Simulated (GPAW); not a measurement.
# Monolayer P, strain +4 %: surface electronic structure, part 2 of 2

Wanted: the bands by layer, the work function or ionisation potential, and valence spectra of monolayer P, strain +4 %.

GPAW 26.7.0; DFT, PBEsol, PAW datasets of GPAW, plane waves, scalar-relativistic.

So far, gap on the k-mesh (eV): step 2 (relaxation) 0.961.

### Step 3. Layer-resolved bands, DOS and potential

The main run: bands along the zone's path, the DOS and the planar potential.

Input file run.py:

```python
import json
import numpy as np
from ase import Atoms
from ase.parallel import paropen
from gpaw import GPAW, PW, FermiDirac, Mixer, MixerDif, setup_paths

setup_paths.insert(0, '.')
atoms = Atoms(['P', 'P', 'P', 'P'],
              cell=[[4.554472, 0.0, 0.0], [0.0, 3.449056, 0.0], [0.0, 0.0, 17.130768]],
              scaled_positions=[[0.411304, -0.0, 0.561029], [0.088695, 0.5, 0.561029], [0.911305, 0.5, 0.438971], [0.588696, 0.0, 0.438971]],
              pbc=(True, True, True))
params = dict(mode=PW(420),
              xc='PBEsol',
              kpts={'size': (6, 8, 1), 'gamma': True},
              occupations=FermiDirac(0.02),
              nbands=-8,
              maxiter=200,
              txt='gs.txt',
              mixer=Mixer(0.05, 8, 80))
atoms.calc = calc = GPAW(**params)
atoms.get_potential_energy()
ef = calc.get_fermi_level()
nk, ns = len(calc.get_ibz_k_points()), calc.get_number_of_spins()
out = dict(free=atoms.get_potential_energy(force_consistent=True), ef=ef, nel=calc.get_number_of_electrons(), cell=atoms.cell[:], frac=atoms.get_scaled_positions(wrap=False),
           eig=[[calc.get_eigenvalues(k, s) for k in range(nk)] for s in range(ns)], forces=atoms.get_forces(apply_constraint=False))
out['v'] = calc.get_electrostatic_potential().mean(axis=(0, 1))
out['site_potential'] = calc.get_atomic_electrostatic_potentials()
dos = calc.dos(shift_fermi_level=False)
e = ef + np.arange(-30, 12, 0.05)
out['e'], out['dos'] = e - ef, dos.raw_dos(e, width=0.12)
kpts = [[0.5, 0.0, 0.0], [0.45, 0.0, 0.0], [0.4, 0.0, 0.0], [0.35, 0.0, 0.0], ..., [0.5, 0.035714, 0.0]]  # list cut here
bands = calc.fixed_density(kpts=kpts, symmetry='off', txt='bands.txt', convergence={'bands': -2})
out['band_e'] = [[bands.get_eigenvalues(k, s) for k in range(len(kpts))] for s in range(ns)]
bands.write('bands.gpw', mode='all')
with paropen('out.json', 'w') as f:
    json.dump(out, f, default=lambda a: a.tolist())
```

On the command line:

```bash
$ gpaw-setup -f PBEsol P > setup.log
$ OMP_NUM_THREADS=1 mpirun -n 2 gpaw python run.py > run.log
```

Numbers of over 12 decimals in the logs are rounded to 6 here.

Log:

```text
__  _  _
 | _ |_)|_||  |
 |__||  | ||/\| - 26.7.0

units:  Angstrom and eV
cores:  2
OpenMP: True

Versions:

Paths:
        _gpaw.cpython-312-x86_64-linux-gnu.so

Git-hashes:

OMP_NUM_THREADS: 1

Environment variables:
  GPAW_CPUPY:          False
  GPAW_DEBUG:          False
  GPAW_MPI_BACKEND:    cgpaw
  GPAW_MPI_OPTIONS:    None
  GPAW_NO_C_EXTENSION: False
  GPAW_NO_GPU_MPI:     False
  GPAW_TRACE:          False
  GPAW_USE_GPUS:       False

Input parameters:
  mode=PW(ecut=420.0),
  kpts=MonkhorstPack(size=(6, 8, 1), gamma=True),
  maxiter=200,
  mixer=Pulay(name='pulay', nmaxold=8, beta=0.05, weight=80, sigma=0.015, g_ss=None),
  nbands=-8,
  occupations=Occupations(name='fermi-dirac', width=0.02, fixmagmom=False),
  xc=XC(name='PBEsol')

Diagonalizing LCAO Hamiltonian
Converting LCAO to pw mode
   .----------.
  /|          |
 * |          |
 | |          |
 | |          |
 | |          |
 | |          |
 | |          |
 | |          |
 | |          |
 | P          |
 | |  P       |
 | |          |
 | |        P |
 | |   P      |
 | |          |
 | |          |
 | |          |
 | |          |
 | |          |
 | |          |
 | .----------.
 |/          /
 *----------*

Atoms  # Å, Bohr magnetons
|   | symbol |        x |        y |        z |    initial magnetic moments |
|---|--------|----------|----------|----------|-----------------------------|
| 0 |      P | 1.873273 | 0.000000 | 9.610858 | ( 0.0000,  0.0000,  0.0000) |
| 1 |      P | 0.403959 | 1.724528 | 9.610858 | ( 0.0000,  0.0000,  0.0000) |
| 2 |      P | 4.150513 | 1.724528 | 7.519910 | ( 0.0000,  0.0000,  0.0000) |
| 3 |      P | 2.681199 | 0.000000 | 7.519910 | ( 0.0000,  0.0000,  0.0000) |

Unit cell  # Å
| periodic |        x |        y |         z |   lengths |    angles |
|----------|----------|----------|-----------|-----------|-----------|
|      yes | 4.554472 | 0.000000 |  0.000000 |  4.554472 | 90.000000 |
|      yes | 0.000000 | 3.449056 |  0.000000 |  3.449056 | 90.000000 |
|      yes | 0.000000 | 0.000000 | 17.130768 | 17.130768 | 90.000000 |

Number of symmetries: 4
Symmetry operations  # r_c * U_cc + t_c -> r_c
|   | kind |            matrix            |
|---|------|------------------------------|
| 0 |  E   |  1, 0, 0,  0, 1, 0,  0, 0, 1 |
| 1 |  σ   |  1, 0, 0,  0,-1, 0,  0, 0, 1 |
| 2 |  C2  | -1, 0, 0,  0, 1, 0,  0, 0,-1 |
| 3 |  i   | -1, 0, 0,  0,-1, 0,  0, 0,-1 |

BZ-sampling:
  Number of BZ points: 48
  Number of IBZ points: 20

  Monkhorst-Pack size: [6, 8, 1]
  Monkhorst-Pack shift: [0.083333, 0.0625, 0.0]

K-points  # in reciprocal-cell coordinates
|     |                                coordinates |     weight |
|-----|--------------------------------------------|------------|
|   0 | (  0.00000000,   0.00000000,   0.00000000) | 0.02083333 |
|   1 | (  0.00000000,   0.12500000,   0.00000000) | 0.04166667 |
|   2 | (  0.00000000,   0.25000000,   0.00000000) | 0.04166667 |
|   3 | (  0.00000000,   0.37500000,   0.00000000) | 0.04166667 |
|   4 | (  0.00000000,   0.50000000,   0.00000000) | 0.02083333 |
|   5 | (  0.16666667,   0.00000000,   0.00000000) | 0.04166667 |
|   6 | (  0.16666667,   0.12500000,   0.00000000) | 0.08333333 |
|   7 | (  0.16666667,   0.25000000,   0.00000000) | 0.08333333 |
|   8 | (  0.16666667,   0.37500000,   0.00000000) | 0.08333333 |
|   9 | (  0.16666667,   0.50000000,   0.00000000) | 0.04166667 |
| ... |                                            |            |
|  19 | (  0.50000000,   0.50000000,   0.00000000) | 0.02083333 |

Plane wave coefficients: 5305
Cutoff: 420.0 eV

Spin-components: 1 (collinear spins)
Bands:           18
Projectors:      20
Spin-degeneracy: 2
Datatype:        complex128

  Storage: CPU
  Wave functions: 30_556_800 bytes (15_278_400 per core)
  Projectors: 30_556_800 bytes (15_278_400 per core)

Parallelization:
  kpt:    2
  domain: 1
  band:   1

Density:
  Valence electrons: 20.0
  Components: 1
  Grid points: [24 18 81]
  Charge: 0.0  # |e|

Potential:
  Grid points: [24 18 81]

species:
  P:
    name:    Phosphorus
    Z:       15.0
    valence: 5
    core:    10
    charge:  0.0  # [|e|]
    compensation charges:
      type: gauss
      rc: 0.30  # [Å]
      lmax: 2
    cutoffs:
      filter: 1.69  # [Å]
      core: 1.81  # [Å]
    projectors
    | kind |    occ | energy [eV] | rcut [Å] |
    |------|--------|-------------|----------|
    |   3s |  2.000 |     -13.916 |    0.953 |
    |   3p |  3.000 |      -5.479 |    0.953 |
    |    s |        |      13.296 |    0.953 |
    |    p |        |      21.732 |    0.953 |
    |    d |        |       0.000 |    0.953 |

    Using partial waves for P as LCAO basis

Reference energy: -37147.566971  # eV

eigensolver:
  PPCG
  Converge bands: occupied
  niter=2

density mixing:
  Pulay-Mixer
  Linear mixing parameters: 0.05
  Old densities: 8
  Fourier metric: weight=80, sigma=0.015

occupation numbers:
  Fermi-Dirac:
    width: 0.0200  # eV

poisson solver:
  ecut: 3360.0  # eV

xc functional:
  name: PBEsol with 2 nearest neighbor stencil

Initialization done in: 2.818 s

convergence criteria:
- Maximum [total energy] change in last 3 cyles: 0.0005 eV / valence electron
- Maximum integral of absolute [dens]ity change: 0.0001 electrons / valence electron
- Maximum integral of absolute [eigenst]ate change: 4e-08 eV^2 / valence electron
maximum number of iterations: 200

SCF iterations
|iter     |     time |      energy | eigst |  dens |
|---------|----------|-------------|-------|-------|
|iter:   1|          |  -22.649803 | +0.16 |       |
|iter:   2|          |  -22.692697 | -1.37 | -0.99 |
|iter:   3|          |  -22.567767 | -2.45 | -1.03 |
|iter:   4|          |  -22.553865 | -2.77 | -1.40 |
|iter:   5|          |  -22.550258 | -3.57 | -1.97 |
|iter:   6|          |  -22.550085c| -4.28 | -2.17 |
|iter:   7|          |  -22.550057c| -5.28 | -2.95 |
|iter:   8|          |  -22.550052c| -5.76 | -3.10 |
|iter:   9|          |  -22.550057c| -6.18 | -3.27 |
|iter:  10|          |  -22.550058c| -6.43 | -3.49 |
|iter:  11|          |  -22.550058c| -7.13 | -4.02c|
|iter:  12|          |  -22.550058c| -7.74c| -4.29c|

Converged in 12 steps
SCF loop duration: 23.594 s (1.966 s/step)
Energy contributions relative to reference atoms: (reference = -37147.566971)

Energy contributions:
  Kinetic:          16.216182
  Coulomb:         -17.333293
  Zero:             -0.076750
  External:          0.000000
  Xc:              -21.356197
  Entropy:          -0.000000
  Spinorbit:         0.000000
  ----------------------------
  Free energy:     -22.550058
  Extrapolated:    -22.550058

dipole moment: (0.000007, -18.705095, 0.000024)  # |e|*Ang

Fermi level: -1.443
Eigenvalues  # (at kpt = [0.000, 0.000, 0.000])
| band index |      eig [eV] | occ [0-2] |
|------------|---------------|-----------|
|          0 |       -16.695 |     2.000 |
|        ... |               |           |
|          2 |       -11.107 |     2.000 |
|          3 |        -7.406 |     2.000 |
|          4 |        -6.469 |     2.000 |
|          5 |        -6.266 |     2.000 |
|          6 |        -5.754 |     2.000 |
|          7 |        -4.033 |     2.000 |
|          8 |        -3.350 |     2.000 |
|          9 |        -1.895 |     2.000 |
|         10 |        -0.935 |     0.000 |
|         11 |        -0.794 |     0.000 |
|         12 |         0.024 |     0.000 |
|         13 |         0.943 |     0.000 |
|         14 |         2.697 |     0.000 |
|         15 |         2.725 |     0.000 |
|         16 |         3.770 |     0.000 |
|         17 |         3.866 |     0.000 |

Gap: 0.960 eV
Transition (v -> c):
  (s=0, k=0, n=9, [0.00, 0.00, 0.00]) -> (s=0, k=0, n=10, [0.00, 0.00, 0.00])
No difference between direct/indirect transitions

Forces  # eV/Ang
|        x |       y |        z |
|----------|---------|----------|
|  0.00091 | 0.00000 | -0.00368 |  # P    0
| -0.00090 | 0.00000 | -0.00369 |  # P    1
|  0.00090 | 0.00000 |  0.00369 |  # P    2
| -0.00091 | 0.00000 |  0.00368 |  # P    3

Force computation time: 0.201  # s
```

It took 83 s on 2 MPI ranks of Intel Xeon at 2.80GHz (Skylake/Cascade Lake), shared host.

Numbers from this step:

* Fermi energy: -1.443 eV
* gap on the k-mesh: 0.9600 eV
* ionisation potential, upper face: 5.053 eV
* upper vacuum level less the lowest empty level (Kohn–Sham affinity): 4.093 eV
* ionisation potential, lower face: 5.053 eV

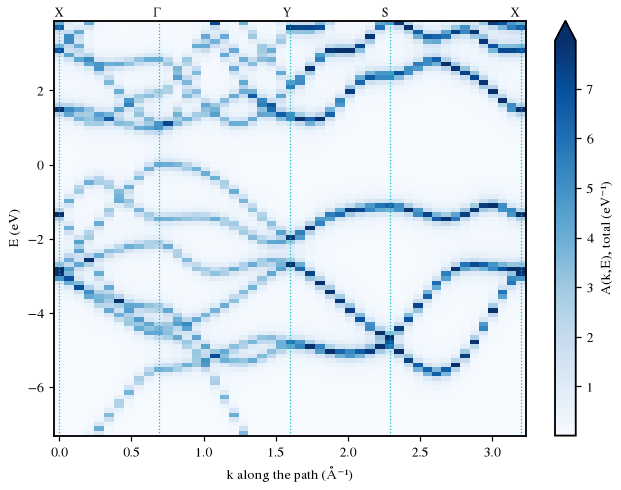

A(k,E), total over k along the path and E. Zero: valence-band maximum.

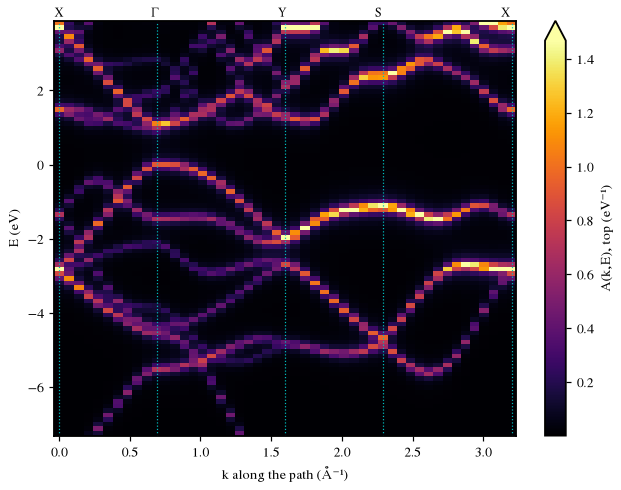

A(k,E), top over k along the path and E. Zero: valence-band maximum.

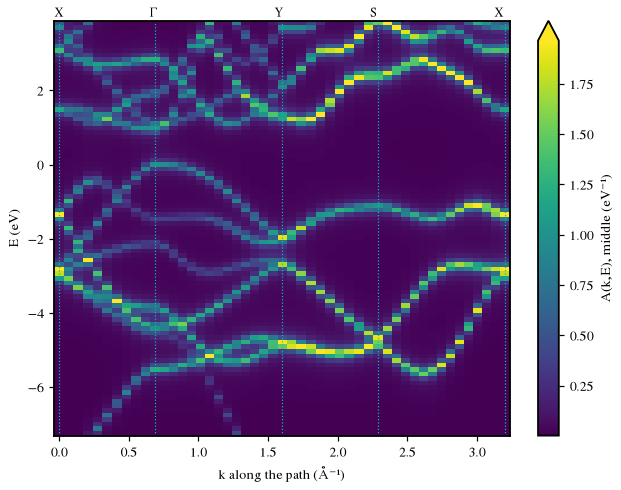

A(k,E), middle over k along the path and E. Zero: valence-band maximum.

Peaks of A(k,E) at the labelled points: for each region the eleven nearest the zero at most, each over 6 % of that point's highest, and the highest may be left out; weight and spread sum the levels within three half widths or 0.3 eV, so near peaks share levels. Peaks of the spectral function, the first 40 of 76 rows:

```csv
point,weight on,E (eV),A (1/eV),weight near the peak,rms spread of levels (eV)
X,total,-2.99,9.341,4,0.089
X,total,-2.83,9.25,4,0.089
X,total,-1.35,8,2,0
X,total,1.47,7.899,2,0
X,total,3.11,8.111,2,0
X,total,3.73,8.094,2,0
X,top,-2.81,1.898,0.576,0.072
X,top,-1.35,0.694,0.173,0
X,top,1.47,0.955,0.242,0
X,top,3.11,0.658,0.156,0
X,top,3.73,2.055,0.514,0
X,middle,-2.99,2.047,0.878,0.089
X,middle,-2.83,2.04,0.878,0.089
X,middle,-1.35,2.699,0.676,0
X,middle,1.47,1.146,0.29,0
X,middle,3.11,1.587,0.393,0
X,middle,3.73,1.113,0.273,0
Γ,total,-4.57,4.607,2,0.102
Γ,total,-4.37,4.62,2,0.102
Γ,total,-3.87,4.109,1,0
Γ,total,-2.15,4.012,1,0
Γ,total,-1.45,4.041,1,0
Γ,total,-0.01,4.021,1,0
Γ,total,0.97,5.083,2,0.07
Γ,total,1.09,5.086,2,0.07
Γ,total,1.91,4.067,1,0
Γ,total,2.83,4.027,1,0
Γ,top,-5.51,0.723,0.18,0
Γ,top,-4.57,0.632,0.243,0.1
Γ,top,-4.37,0.481,0.243,0.1
Γ,top,-3.87,0.216,0.05,0
Γ,top,-2.15,0.326,0.08,0
Γ,top,-1.45,0.691,0.172,0
Γ,top,-0.01,0.896,0.225,0
Γ,top,1.09,1.077,0.34,0.063
Γ,top,1.91,0.348,0.084,0
Γ,top,2.83,0.174,0.041,0
Γ,middle,-5.51,1.281,0.319,0
Γ,middle,-4.37,1.334,0.384,0.077
Γ,middle,-3.87,1.089,0.267,0
```

From the valence-band maximum. Table of planar mean, electrostatic potential by z:

```csv
z (Å),"planar mean, electrostatic potential (eV)"
0,5.05
2,5.05
4,5.05
6,4.44
8,-7.76
10,-9.68
12,5.01
14,5.05
16,5.05
```

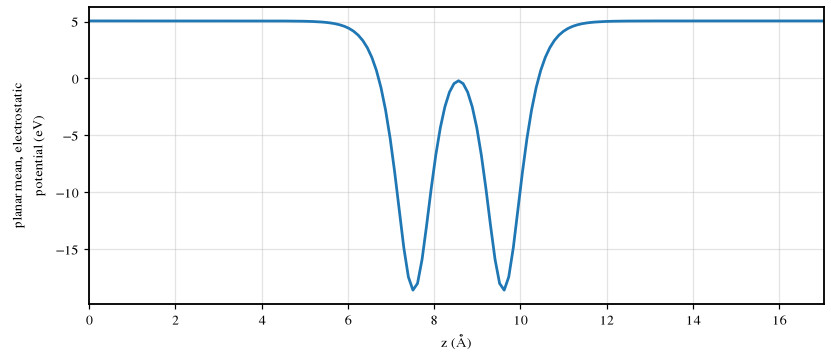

Planar mean, electrostatic potential, plotted against z.

The DOS has structure finer than the step of the table below, so its rows give means over 1 eV, whole bins alone (the curve runs from -16.1 to 4.65 eV). Peaks (eV: height): -5.0: 4.16, -3.2: 4.30, -1.4: 3.85, 2.1: 4.50, 2.8: 5.52, 3.5: 3.60, 4.5: 4.36.

Table of DOS by E, zero at the valence-band maximum; means over each step:

```csv
E (eV),DOS (states/eV/cell)
-15,0.277
-14,0.899
-13,0.989
-12,1.54
-11,0.371
-10,0.914
-9,1.29
-8,0.798
-7,0.465
-6,1.05
-5,2.48
-4,1.71
-3,2.76
-2,1.69
-1,2.56
0,0.216
1,0.967
2,3.10
3,3.42
4,1.99
```

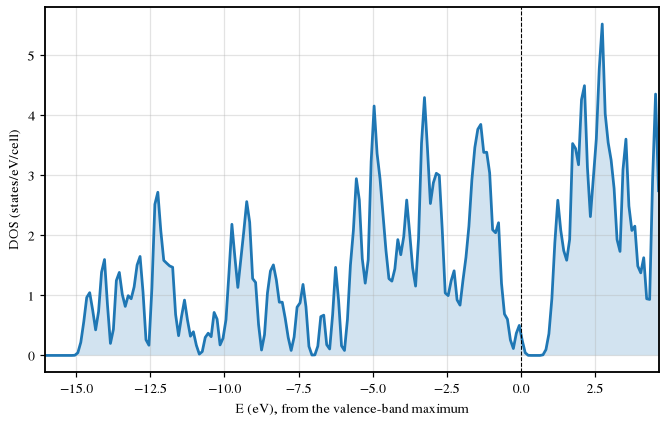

DOS, plotted against E.

Electrostatic potential energy averaged over the atom's compensation charge by atom:

```csv
atom,electrostatic potential energy averaged over the atom's compensation charge (eV)
P1,-117
P2,-117
P3,-117
P4,-117
```

States with weight above 0.08 nearest the zero at X of the zone, within the window kept, -7.4 to 3.8 eV (levels that the program groups as degenerate share a row):

```csv
E (eV),"weight, total","weight, top","weight, middle"
-2.99,2.00,0.12,0.44
-2.81,2.00,0.46,0.44
-1.35,2.00,0.17,0.68
1.48,2.00,0.24,0.29
3.11,2.00,0.16,0.39
3.73,2.00,0.51,0.27
```

States with weight above 0.08 nearest the zero at Γ of the zone, within the window kept, -7.4 to 3.8 eV (levels that the program groups as degenerate share a row):

```csv
E (eV),"weight, total","weight, top","weight, middle"
-4.58,1.00,0.14,0.07
-4.37,1.00,0.10,0.32
-3.86,1.00,0.05,0.27
-2.14,1.00,0.08,0.12
-1.46,1.00,0.17,0.10
0.00,1.00,0.23,0.25
0.96,1.00,0.10,0.24
1.10,1.00,0.24,0.14
1.92,1.00,0.08,0.20
2.84,1.00,0.04,0.31
```

States with weight above 0.08 nearest the zero at Y of the zone, within the window kept, -7.4 to 3.8 eV (levels that the program groups as degenerate share a row):

```csv
E (eV),"weight, total","weight, top","weight, middle"
-4.84,2.00,0.14,0.70
-2.69,2.00,0.21,0.43
-1.98,2.00,0.42,0.49
1.29,2.00,0.23,0.44
2.15,2.00,0.23,0.33
3.67,2.00,0.47,0.26
```

States with weight above 0.08 nearest the zero at S of the zone, within the window kept, -7.4 to 3.8 eV (levels that the program groups as degenerate share a row):

```csv
E (eV),"weight, total","weight, top","weight, middle"
-4.86,2.00,0.21,0.48
-4.65,2.00,0.22,0.42
-1.14,2.00,0.46,0.32
2.40,2.00,0.43,0.54
```

The largest force component on a free atom is 0.004 eV/Å, so the atoms are at rest for these settings too.

### Step 4. Results

```json
{
 "ionisation potential": "5.05 eV",
 "electron affinity (Kohn–Sham)": "4.09 eV"
}
```

In words: The valence top of monolayer P, strain +4 % lies 5.05 eV below the vacuum and the lowest empty level 4.09 eV. The gap on the path is direct at Γ. The strain counts from the parent's lattice, not from this functional's own. The affinity uses the Kohn–Sham gap, which is too small, so the true affinity is lower and the true ionisation potential usually higher.

[Logs are printed without paths, hosts, clocks, repeated set-up lines and the standing remarks that a program may print on its own settings, such as how far it seeks lower states.]

[Hosts, paths, dates, database ids (printed as entryN), source tags and the programs' standing remarks are cut or masked in the printed files.]

[Maps of the electrostatic potential energy from the unnamed code leave out the sawtooth potential of an applied field or a dipole correction, so their vacuum need not be flat; work functions include it.]
